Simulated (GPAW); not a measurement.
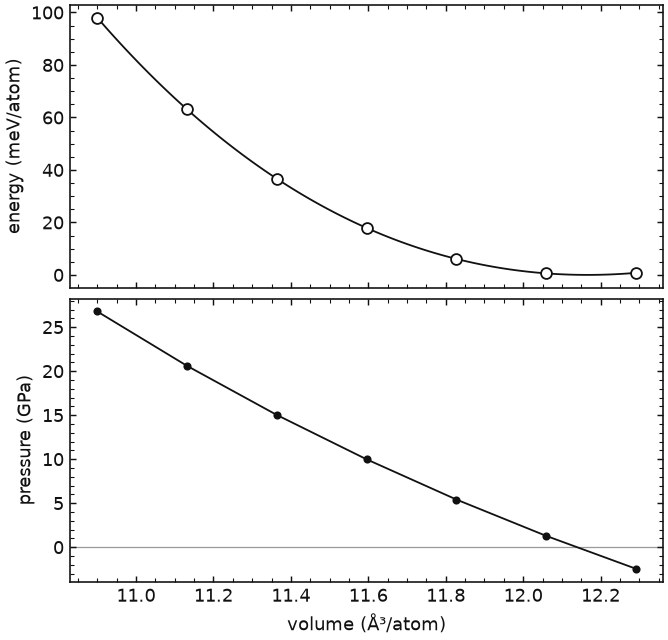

Caption: Energy and pressure against volume for Ti₂O, space group P-3m1 (No. 164).

A third-order Birch–Murnaghan fit gives V0 = 12.17 Å³/atom, B0 = 197 GPa and B′ = 4.2. The energy is 98.06 meV/atom at volume 10.90 Å³/atom and 0.78 meV/atom at 12.29 Å³/atom; the lowest computed point is at volume 12.06 Å³/atom (0.57 meV/atom). The pressure falls from 26.78 GPa at volume 10.90 Å³/atom to −2.46 GPa at 12.29 Å³/atom, and changes sign near 12.14 Å³/atom.

Computed with GPAW 26.7.0: PAW DFT in plane waves, on a grid or in atomic orbitals, no spin polarisation; energies at scaled volumes of the given cell, shape and fractions fixed, counted from the fit's minimum, third-order Birch-Murnaghan fit. Level: r2SCAN.

```tsv
setting	value
k mesh	8×8×5
occupations	Fermi–Dirac
smearing width	0.05 eV
potentials	GPAW PAW data sets (gpaw data 1.2.1)
wave cutoff	800 eV
program settings	basis pw
```

The given structure:
```yaml
crystal:
  lattice:
    - [2.91940, 0.00000, 0.00000]
    - [-1.45970, 2.52827, 0.00000]
    - [0.00000, 0.00000, 4.71300]
  atoms:
    - { symbol: Ti, position: [0.33333, 0.66667, 0.72126] }
    - { symbol: Ti, position: [0.66667, 0.33333, 0.27874] }
    - { symbol: O, position: [0.00000, 0.00000, 0.00000] }
```

Keep in mind: the fit and the printed pressures don't fully agree, or the minimum lies near the end of the range; shape and atomic fractions are frozen while scaling, which makes layered, chain and framework solids too stiff.

Time and hardware: the r2SCAN equation of state behind this (3 atoms in its input) took 2.2 min of wall time on 4 MPI ranks of Arm Neoverse V2. The host was shared, so the time is rough.
